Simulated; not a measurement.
# Run report: C₂H₅GaO, molecular dynamics (part 1 of 3)

- system: C₂H₅GaO, SMILES C=C[O][GaH2]
- method: RKS r2SCAN/def2-SVP

The geometry comes from this level: PBE0-D4/def2-TZVP. Figures and captions count atoms from 1; the log counts them from 0 in places.

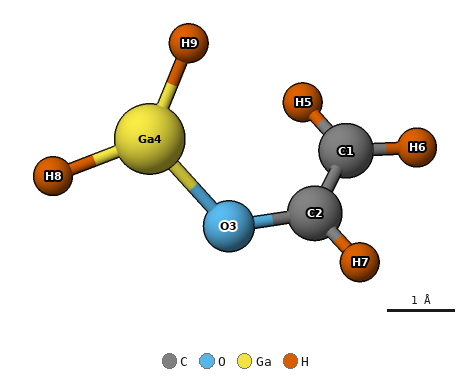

*The input geometry (ball-and-stick view, seen at a tilt; atoms are numbered from 1 in the order of the input). Sticks mark near contacts.*

The input:
```yaml
crystal:
  periodic: [false, false, false]
  atoms:
    - {symbol: C, position_ang: [0.285091, 1.396043, -0.515334]}
    - {symbol: C, position_ang: [0.937412, 0.237357, -0.510720]}
    - {symbol: O, position_ang: [0.399229, -0.984671, -0.378338]}
    - {symbol: Ga, position_ang: [-0.923201, -1.421457, 0.766339]}
    - {symbol: H, position_ang: [-0.792643, 1.452332, -0.405072]}
    - {symbol: H, position_ang: [0.830592, 2.320942, -0.643259]}
    - {symbol: H, position_ang: [2.017740, 0.210173, -0.652040]}
    - {symbol: H, position_ang: [-1.471641, -2.848414, 0.489378]}
    - {symbol: H, position_ang: [-1.282588, -0.362305, 1.849054]}
basis:
  gaussian: {orbitals: def2-SVP}
hamiltonian: {xc: {name: r2SCAN}}
md: {timestep: 1 fs, n_steps: 50, ensemble: nve, temperature: 1500, initial_velocities: maxwell_boltzmann, seed: 775}
```

Run on 2 threads of Arm Neoverse V2, 23 GiB of memory available, shared host.

Launched with:
```bash
dft run in.yaml --threads 2 --pin off --events-out ev --progress --plain --max-ram 4352MiB
```

The program's output:
```
Functional definition: r2SCAN
  name "r2SCAN"
  cite "Furness, Kaplan, Ning, Perdew & Sun, J. Phys. Chem. Lett. 11, 8208 (2020) doi:10.1021/acs.jpclett.0c02405"
  cite "Furness, Kaplan, Ning, Perdew & Sun, J. Phys. Chem. Lett. 11, 9248 (2020) doi:10.1021/acs.jpclett.0c03077"
  parent r2scan
  parameter k0 = 0.174
  parameter k1 = 0.065
  parameter a1 = 4.9479
  exchange = r2scan_x(k0 = k0, k1 = k1, a1 = a1)
  correlation = r2scan_c
1104 factors; their error is unknown
mean field evaluation 1: about -56560.2954 eV, gradient 5.8e1 eV
mean field evaluation 2: about -56524.1681 eV, gradient 1.3e2 eV
mean field evaluation 4: about -56566.9605 eV, gradient 1.6e1 eV
mean field evaluation 8: about -56567.5925 eV, gradient 2.4e-1 eV
mean field evaluation 16: about -56567.5418 eV, gradient 3.4e-4 eV
mean field -56567.54178243 eV, -2078.8188176473 hartree, gradient 3.2e-5 eV, S^2 0.000000; 0 other end points of the search recorded, 0 dependent functions left out
the calculation of the forces begins
reference -56567.54179428 eV, -2078.8188180827 hartree; 28, 28 occupied and 71, 71 virtual orbitals, 1104 factors
md step     0: t =     0.00 fs  T =  1500.0 K  F+E_penalty+E_count = -56567.54178243 eV  E_kin = 1.357230 eV  conserved = -56566.18455244 eV  (29 SCF iters)
these checks for a lower state are left out or cut short: starts, cluster_reference, orbital_swaps, neighbouring_geometries, increment
1104 factors; their error is unknown
mean field -56567.33092385 eV, -2078.8110687375 hartree, gradient 1.7e-5 eV, S^2 0.000000; 0 other end points of the search recorded, 0 dependent functions left out
the calculation of the forces begins
reference -56567.33093565 eV, -2078.8110691712 hartree; 28, 28 occupied and 71, 71 virtual orbitals, 1104 factors
md step     1: t =     1.00 fs  T =  1287.6 K  F+E_penalty+E_count = -56567.33092385 eV  E_kin = 1.165023 eV  conserved = -56566.16590121 eV  (31 SCF iters)
[... from here on the SCF iterations and repeated set-up lines of each step are left out, up to the last step ...]
md step     2: t =     2.00 fs  T =   969.6 K  F+E_penalty+E_count = -56567.01272602 eV  E_kin = 0.877355 eV  conserved = -56566.13537133 eV  (31 SCF iters)
md step     3: t =     3.00 fs  T =   913.6 K  F+E_penalty+E_count = -56566.98141530 eV  E_kin = 0.826649 eV  conserved = -56566.15476624 eV  (31 SCF iters)
md step     4: t =     4.00 fs  T =   939.1 K  F+E_penalty+E_count = -56567.01584011 eV  E_kin = 0.849696 eV  conserved = -56566.16614415 eV  (31 SCF iters)
md step     5: t =     5.00 fs  T =   840.0 K  F+E_penalty+E_count = -56566.91820401 eV  E_kin = 0.760091 eV  conserved = -56566.15811349 eV  (31 SCF iters)
md step     6: t =     6.00 fs  T =   681.8 K  F+E_penalty+E_count = -56566.76965667 eV  E_kin = 0.616941 eV  conserved = -56566.15271557 eV  (31 SCF iters)
md step     7: t =     7.00 fs  T =   560.0 K  F+E_penalty+E_count = -56566.65670440 eV  E_kin = 0.506732 eV  conserved = -56566.14997260 eV  (31 SCF iters)
md step     8: t =     8.00 fs  T =   548.6 K  F+E_penalty+E_count = -56566.64064013 eV  E_kin = 0.496416 eV  conserved = -56566.14422420 eV  (31 SCF iters)
md step     9: t =     9.00 fs  T =   715.9 K  F+E_penalty+E_count = -56566.79869199 eV  E_kin = 0.647763 eV  conserved = -56566.15092868 eV  (31 SCF iters)
md step    10: t =    10.00 fs  T =   927.9 K  F+E_penalty+E_count = -56567.01551401 eV  E_kin = 0.839564 eV  conserved = -56566.17594996 eV  (31 SCF iters)
md step    11: t =    11.00 fs  T =   856.7 K  F+E_penalty+E_count = -56566.95444234 eV  E_kin = 0.775129 eV  conserved = -56566.17931360 eV  (31 SCF iters)
md step    12: t =    12.00 fs  T =   540.6 K  F+E_penalty+E_count = -56566.62796320 eV  E_kin = 0.489102 eV  conserved = -56566.13886151 eV  (31 SCF iters)
md step    13: t =    13.00 fs  T =   478.1 K  F+E_penalty+E_count = -56566.57513900 eV  E_kin = 0.432565 eV  conserved = -56566.14257371 eV  (31 SCF iters)
md step    14: t =    14.00 fs  T =   661.2 K  F+E_penalty+E_count = -56566.76860408 eV  E_kin = 0.598282 eV  conserved = -56566.17032203 eV  (31 SCF iters)
md step    15: t =    15.00 fs  T =   707.7 K  F+E_penalty+E_count = -56566.80551689 eV  E_kin = 0.640377 eV  conserved = -56566.16513980 eV  (31 SCF iters)
md step    16: t =    16.00 fs  T =   592.4 K  F+E_penalty+E_count = -56566.69123326 eV  E_kin = 0.536025 eV  conserved = -56566.15520844 eV  (31 SCF iters)
md step    17: t =    17.00 fs  T =   453.7 K  F+E_penalty+E_count = -56566.56146225 eV  E_kin = 0.410501 eV  conserved = -56566.15096115 eV  (31 SCF iters)
md step    18: t =    18.00 fs  T =   387.9 K  F+E_penalty+E_count = -56566.49696095 eV  E_kin = 0.350958 eV  conserved = -56566.14600322 eV  (30 SCF iters)
md step    19: t =    19.00 fs  T =   479.9 K  F+E_penalty+E_count = -56566.57871397 eV  E_kin = 0.434193 eV  conserved = -56566.14452145 eV  (31 SCF iters)
md step    20: t =    20.00 fs  T =   717.5 K  F+E_penalty+E_count = -56566.81028586 eV  E_kin = 0.649185 eV  conserved = -56566.16110068 eV  (31 SCF iters)
md step    21: t =    21.00 fs  T =   858.3 K  F+E_penalty+E_count = -56566.95392545 eV  E_kin = 0.776615 eV  conserved = -56566.17731039 eV  (31 SCF iters)
md step    22: t =    22.00 fs  T =   726.8 K  F+E_penalty+E_count = -56566.81430017 eV  E_kin = 0.657629 eV  conserved = -56566.15667103 eV  (31 SCF iters)
md step    23: t =    23.00 fs  T =   626.2 K  F+E_penalty+E_count = -56566.69959821 eV  E_kin = 0.566624 eV  conserved = -56566.13297432 eV  (31 SCF iters)
md step    24: t =    24.00 fs  T =   822.5 K  F+E_penalty+E_count = -56566.90440247 eV  E_kin = 0.744187 eV  conserved = -56566.16021595 eV  (31 SCF iters)
md step    25: t =    25.00 fs  T =  1020.5 K  F+E_penalty+E_count = -56567.09303180 eV  E_kin = 0.923350 eV  conserved = -56566.16968133 eV  (31 SCF iters)
md step    26: t =    26.00 fs  T =  1013.4 K  F+E_penalty+E_count = -56567.07775648 eV  E_kin = 0.916903 eV  conserved = -56566.16085355 eV  (31 SCF iters)
md step    27: t =    27.00 fs  T =   888.0 K  F+E_penalty+E_count = -56566.95724367 eV  E_kin = 0.803503 eV  conserved = -56566.15374057 eV  (31 SCF iters)
md step    28: t =    28.00 fs  T =   772.8 K  F+E_penalty+E_count = -56566.84704210 eV  E_kin = 0.699282 eV  conserved = -56566.14775998 eV  (30 SCF iters)
md step    29: t =    29.00 fs  T =   778.8 K  F+E_penalty+E_count = -56566.84824536 eV  E_kin = 0.704671 eV  conserved = -56566.14357388 eV  (31 SCF iters)
md step    30: t =    30.00 fs  T =   951.7 K  F+E_penalty+E_count = -56567.01407827 eV  E_kin = 0.861149 eV  conserved = -56566.15292927 eV  (31 SCF iters)
md step    31: t =    31.00 fs  T =  1132.0 K  F+E_penalty+E_count = -56567.19849512 eV  E_kin = 1.024212 eV  conserved = -56566.17428292 eV  (31 SCF iters)
md step    32: t =    32.00 fs  T =  1033.6 K  F+E_penalty+E_count = -56567.11260589 eV  E_kin = 0.935240 eV  conserved = -56566.17736547 eV  (31 SCF iters)
md step    33: t =    33.00 fs  T =   718.5 K  F+E_penalty+E_count = -56566.78777765 eV  E_kin = 0.650137 eV  conserved = -56566.13764085 eV  (31 SCF iters)
md step    34: t =    34.00 fs  T =   677.9 K  F+E_penalty+E_count = -56566.75731888 eV  E_kin = 0.613414 eV  conserved = -56566.14390490 eV  (31 SCF iters)
md step    35: t =    35.00 fs  T =   866.3 K  F+E_penalty+E_count = -56566.95730789 eV  E_kin = 0.783847 eV  conserved = -56566.17346044 eV  (31 SCF iters)
md step    36: t =    36.00 fs  T =   875.4 K  F+E_penalty+E_count = -56566.95749496 eV  E_kin = 0.792109 eV  conserved = -56566.16538626 eV  (31 SCF iters)
md step    37: t =    37.00 fs  T =   714.7 K  F+E_penalty+E_count = -56566.79960301 eV  E_kin = 0.646695 eV  conserved = -56566.15290767 eV  (31 SCF iters)
md step    38: t =    38.00 fs  T =   568.4 K  F+E_penalty+E_count = -56566.66081081 eV  E_kin = 0.514324 eV  conserved = -56566.14648668 eV  (30 SCF iters)
md step    39: t =    39.00 fs  T =   560.8 K  F+E_penalty+E_count = -56566.65074211 eV  E_kin = 0.507434 eV  conserved = -56566.14330829 eV  (32 SCF iters)
md step    40: t =    40.00 fs  T =   735.3 K  F+E_penalty+E_count = -56566.81451257 eV  E_kin = 0.665341 eV  conserved = -56566.14917111 eV  (31 SCF iters)
md step    41: t =    41.00 fs  T =   979.2 K  F+E_penalty+E_count = -56567.05301754 eV  E_kin = 0.885961 eV  conserved = -56566.16705690 eV  (31 SCF iters)
md step    42: t =    42.00 fs  T =  1021.4 K  F+E_penalty+E_count = -56567.10477975 eV  E_kin = 0.924210 eV  conserved = -56566.18056967 eV  (32 SCF iters)
md step    43: t =    43.00 fs  T =   732.2 K  F+E_penalty+E_count = -56566.81989085 eV  E_kin = 0.662481 eV  conserved = -56566.15741025 eV  (31 SCF iters)
md step    44: t =    44.00 fs  T =   478.0 K  F+E_penalty+E_count = -56566.56331406 eV  E_kin = 0.432516 eV  conserved = -56566.13079837 eV  (31 SCF iters)
md step    45: t =    45.00 fs  T =   560.1 K  F+E_penalty+E_count = -56566.66809150 eV  E_kin = 0.506765 eV  conserved = -56566.16132621 eV  (32 SCF iters)
md step    46: t =    46.00 fs  T =   650.6 K  F+E_penalty+E_count = -56566.75811655 eV  E_kin = 0.588645 eV  conserved = -56566.16947194 eV  (31 SCF iters)
md step    47: t =    47.00 fs  T =   545.7 K  F+E_penalty+E_count = -56566.65147774 eV  E_kin = 0.493764 eV  conserved = -56566.15771355 eV  (31 SCF iters)
md step    48: t =    48.00 fs  T =   373.5 K  F+E_penalty+E_count = -56566.48642519 eV  E_kin = 0.337937 eV  conserved = -56566.14848857 eV  (31 SCF iters)
md step    49: t =    49.00 fs  T =   291.8 K  F+E_penalty+E_count = -56566.40706750 eV  E_kin = 0.264014 eV  conserved = -56566.14305350 eV  (32 SCF iters)
these checks for a lower state are left out or cut short: starts, cluster_reference, orbital_swaps, neighbouring_geometries, increment
1104 factors; their error is unknown
mean field -56566.49814148 eV, -2078.7804645500 hartree, gradient 1.9e-5 eV, S^2 0.000000; 0 other end points of the search recorded, 0 dependent functions left out
the calculation of the forces begins
reference -56566.49815355 eV, -2078.7804649936 hartree; 28, 28 occupied and 71, 71 virtual orbitals, 1104 factors
1104 factors; their error is unknown
mean field evaluation 416: about -56565.2295 eV, gradient 2.4e1 eV
mean field -56566.49814148 eV, -2078.7804645500 hartree, gradient 2.0e-5 eV, S^2 0.000000; 1 other end points of the search recorded, 0 dependent functions left out
the calculation of the forces begins
reference -56566.49815355 eV, -2078.7804649936 hartree; 28, 28 occupied and 71, 71 virtual orbitals, 1104 factors
md step    50: t =    50.00 fs  T =   391.4 K  F+E_penalty+E_count = -56566.49814148 eV  E_kin = 0.354163 eV  conserved = -56566.14397805 eV  (29 SCF iters)
```

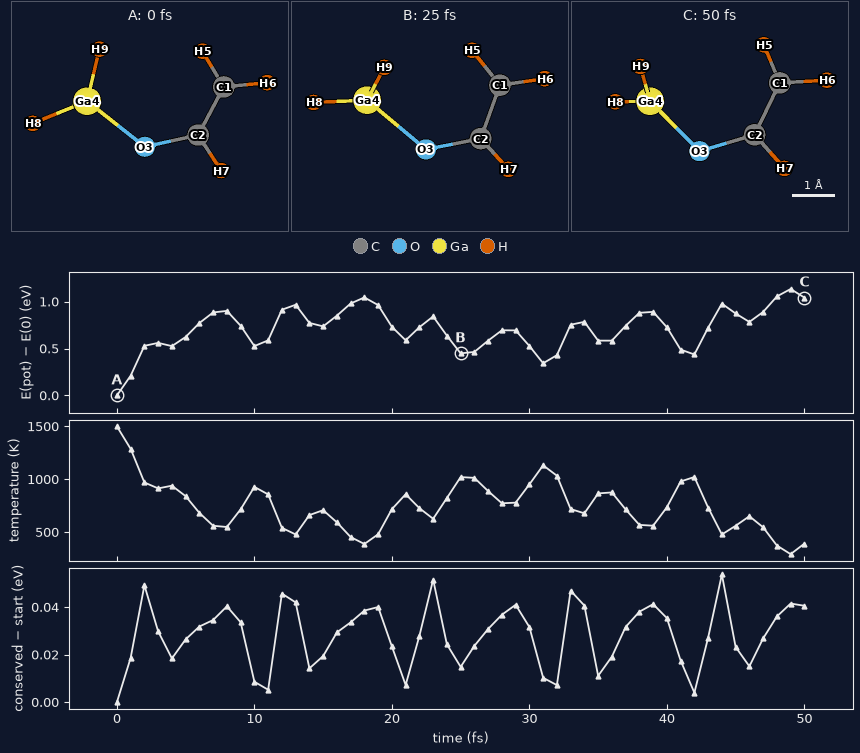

*Frames of the molecular dynamics (ball-and-stick, seen on its broad side) above the curves, on which the letters mark them.*

The trajectory kept here has 51 frames over 50 fs. The temperature starts at 1500 K, ranges from 292 to 1500 K and averages 744 K over the second half. The potential energy ends 1.044 eV above its first value. The conserved quantity stays within 0.054 eV. After an unweighted best fit of the last frame on the first, the root-mean-square displacement is 0.35 Å, and H8 has moved furthest (0.67 Å).

```
Total energy: -56566.49815355 eV, -2078.7804649936 hartree
Atom 0 at     0.117896     1.362103    -0.496870 Å, force     5.488745     0.234803     0.486181 eV/Å
Atom 1 at     0.875253     0.177731    -0.477923 Å, force    -0.765830     1.018783    -0.247402 eV/Å
Atom 2 at     0.438862    -1.149921    -0.325815 Å, force     2.815338     3.235997    -1.785165 eV/Å
Atom 3 at    -0.888549    -1.372478     0.745531 Å, force    -2.411133    -0.809761     1.392311 eV/Å
Atom 4 at    -0.910256     1.545971    -0.371665 Å, force    -1.744039    -0.131198     0.186859 eV/Å
Atom 5 at     0.844966     2.381683    -0.437806 Å, force    -2.164166    -2.818685    -0.456516 eV/Å
Atom 6 at     1.982318     0.326926    -0.688277 Å, force    -1.077723    -0.638058     0.378808 eV/Å
Atom 7 at    -1.874001    -2.217371    -0.092190 Å, force    -0.394339    -0.267917     0.129067 eV/Å
Atom 8 at    -1.034619    -0.914580     2.222824 Å, force     0.253147     0.176036    -0.084144 eV/Å
Dipole moment:    -0.033469     0.113842     0.238344 e Å
```

Trajectory as extended XYZ (Å, eV, eV/Å), 48 of the 51 frames kept, from step=0 to step=50:
```
9
Properties=species:S:1:pos:R:3:forces:R:3 step=0 time_fs=0.0 energy=-56567.54178 temperature=1500.0
C     0.2851    1.3960   -0.5153   -0.1924   0.3445  -0.0003
C     0.9374    0.2374   -0.5107    0.1516  -0.3605  -0.0045
O     0.3992   -0.9847   -0.3783   -0.0709  -0.2147   0.0226
Ga   -0.9232   -1.4215    0.7663   -0.1515  -0.1044   0.0927
H    -0.7926    1.4523   -0.4051   -0.3754   0.0094   0.0295
H     0.8306    2.3209   -0.6433    0.1889   0.3293  -0.0431
H     2.0177    0.2102   -0.6520    0.3847  -0.0335  -0.0598
H    -1.4716   -2.8484    0.4894    0.0329   0.0541  -0.0029
H    -1.2826   -0.3623    1.8491    0.0320  -0.0244  -0.0343
9
Properties=species:S:1:pos:R:3:forces:R:3 step=1 time_fs=1.0 energy=-56567.33092 temperature=1287.6
C     0.2897    1.4042   -0.5196   -3.1361  -3.4829   0.5741
C     0.9435    0.2260   -0.5112   -0.7544   1.2733  -0.0463
O     0.4069   -0.9738   -0.3794   -0.5686  -1.0646   0.1791
Ga   -0.9248   -1.4227    0.7659   -0.0309   0.5249   0.4033
H    -0.8460    1.3926   -0.3962    1.3665   0.1550  -0.1604
H     0.7648    2.2942   -0.5959    1.7141   3.0939  -0.3641
H     1.9987    0.1961   -0.6660    1.3076  -0.0161  -0.1395
H    -1.5025   -2.8284    0.5217   -0.0138  -0.1354  -0.0945
H    -1.2517   -0.3336    1.8781    0.1155  -0.3482  -0.3517
9
Properties=species:S:1:pos:R:3:forces:R:3 step=2 time_fs=2.0 energy=-56567.01273 temperature=969.6
C     0.2919    1.4095   -0.5235   -4.5200  -6.0054   0.7300
C     0.9491    0.2157   -0.5117   -1.0682   2.7386  -0.1338
O     0.4143   -0.9636   -0.3804   -1.0642  -1.9462   0.3210
Ga   -0.9265   -1.4238    0.7655    0.1057   1.0516   0.6478
H    -0.8864    1.3344   -0.3889    2.3277   0.4056  -0.2772
H     0.7155    2.2972   -0.5520    2.3672   4.6381  -0.3450
H     1.9922    0.1818   -0.6814    1.7504   0.0176  -0.1732
H    -1.5334   -2.8097    0.5531   -0.0585  -0.2964  -0.1732
H    -1.2198   -0.3082    1.9037    0.1599  -0.6034  -0.5963
9
Properties=species:S:1:pos:R:3:forces:R:3 step=3 time_fs=3.0 energy=-56566.98142 temperature=913.6
C     0.2904    1.4101   -0.5267   -3.8487  -4.9684   0.6828
C     0.9537    0.2077   -0.5123   -0.5363   3.8345  -0.3101
O     0.4210   -0.9546   -0.3812   -1.5129  -2.7813   0.4397
Ga   -0.9281   -1.4248    0.7653    0.2407   1.4280   0.8130
H    -0.9044    1.2801   -0.3843    2.6343   0.6414  -0.3239
H     0.6888    2.3445   -0.5114    1.4936   2.9381  -0.2099
H     2.0025    0.1677   -0.6984    1.4456   0.0818  -0.0981
H    -1.5649   -2.7938    0.5829   -0.0853  -0.3972  -0.2351
H    -1.1863   -0.2886    1.9237    0.1691  -0.7770  -0.7584
9
Properties=species:S:1:pos:R:3:forces:R:3 step=4 time_fs=4.0 energy=-56567.01584 temperature=939.1
C     0.2858    1.4066   -0.5294   -2.4452  -2.3329   0.7713
C     0.9580    0.2026   -0.5132    0.5302   4.4957  -0.5472
O     0.4268   -0.9472   -0.3817   -1.8581  -3.4496   0.5215
Ga   -0.9297   -1.4255    0.7651    0.3559   1.6289   0.9001
H    -0.8972    1.2319   -0.3827    2.4504   0.8231  -0.3134
H     0.6764    2.4199   -0.4728    0.2792  -0.0516  -0.2850
H     2.0266    0.1544   -0.7163    0.6182   0.1714   0.0728
H    -1.5972   -2.7818    0.6104   -0.0804  -0.4171  -0.2796
H    -1.1512   -0.2764    1.9364    0.1497  -0.8678  -0.8405
```

Timing: the run behind this (9 atoms in its input) took 2.1 min of wall time on 2 threads of Arm Neoverse V2. The machine was shared, so the time is rough. The program was a development build.
